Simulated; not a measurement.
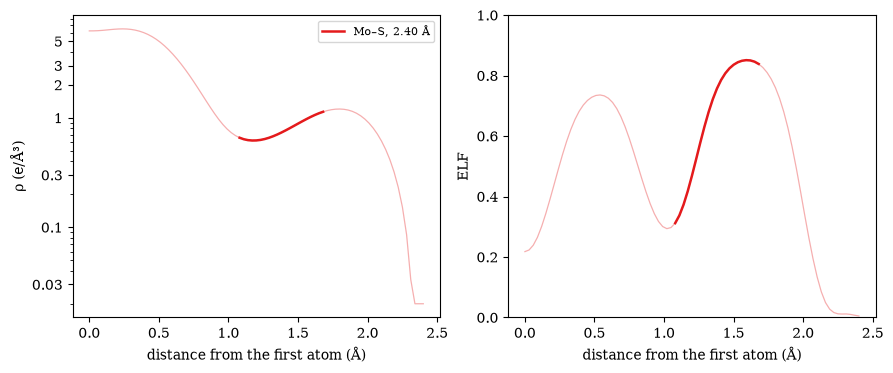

Figure 1: MoS2. Valence electron density and electron localisation function along straight lines between neighbouring atoms. Thin, pale parts lie inside the atomic spheres.

Space group P6₃/mmc; computed without spin polarisation.

Level of theory: DFT r2SCAN, scalar-relativistic, plane waves, PAW.

In a PAW calculation such maps are meaningful between the atoms, not at the nuclei.

> What can be read from the curves?

Mo–S (2.40 Å): ρ at the midpoint is about 0.62 e/Å³; the ELF peaks at about 0.85 in the valence shell of S, 0.8 Å from its nucleus, and is about 0.45 at the midpoint.

Cost: the r2SCAN relaxation behind this took 7.1 s (wall time) on 8 threads of Intel Xeon Platinum 8488C (Sapphire Rapids). Shared host; development build.
